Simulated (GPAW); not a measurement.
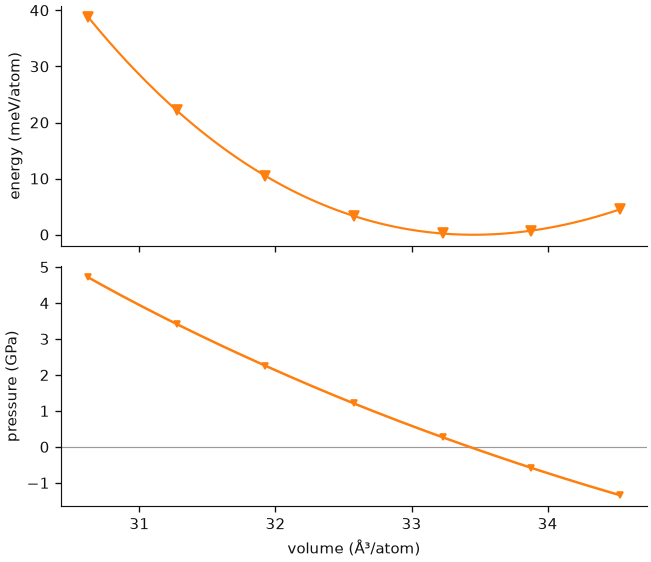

Plotted: energy and pressure against volume for BaS, space group Fm-3m (No. 225).

Starting cell:
```yaml
crystal:
  lattice:
    - [0.00000, 3.19375, 3.19375]
    - [3.19375, 0.00000, 3.19375]
    - [3.19375, 3.19375, 0.00000]
  atoms:
    - { symbol: Ba, position: [0.00000, 0.00000, 0.00000] }
    - { symbol: S, position: [0.50000, 0.50000, 0.50000] }
```

Calculation (GPAW 26.7.0): PAW DFT in plane waves, on a grid or in atomic orbitals, no spin polarisation; energies at scaled volumes of the given cell, shape and fractions fixed, counted from the fit's minimum, third-order Birch-Murnaghan fit. Level: r2SCAN.

k mesh 7×7×7; occupations Fermi–Dirac; smearing width 0.05 eV; potentials GPAW PAW data sets (gpaw data 1.2.1); wave cutoff 600 eV; program settings basis pw.

Q: What equilibrium volume and bulk modulus follow from the curve?

A: A third-order Birch–Murnaghan fit gives V0 = 33.45 Å³/atom, B0 = 44.3 GPa and B′ = 4.4.

Q: How does the pressure vary with volume?

A: It falls from 4.72 GPa at volume 30.62 Å³/atom to −1.34 GPa at 34.53 Å³/atom, and changes sign near 33.43 Å³/atom.

Note: the fit and the printed pressures don't fully agree, or the minimum lies near the end of the range.

The r2SCAN equation of state behind this (2 atoms in its input) took 6 min of wall time on one thread of Arm Neoverse V2. The host was shared with other jobs, which can slow a run.
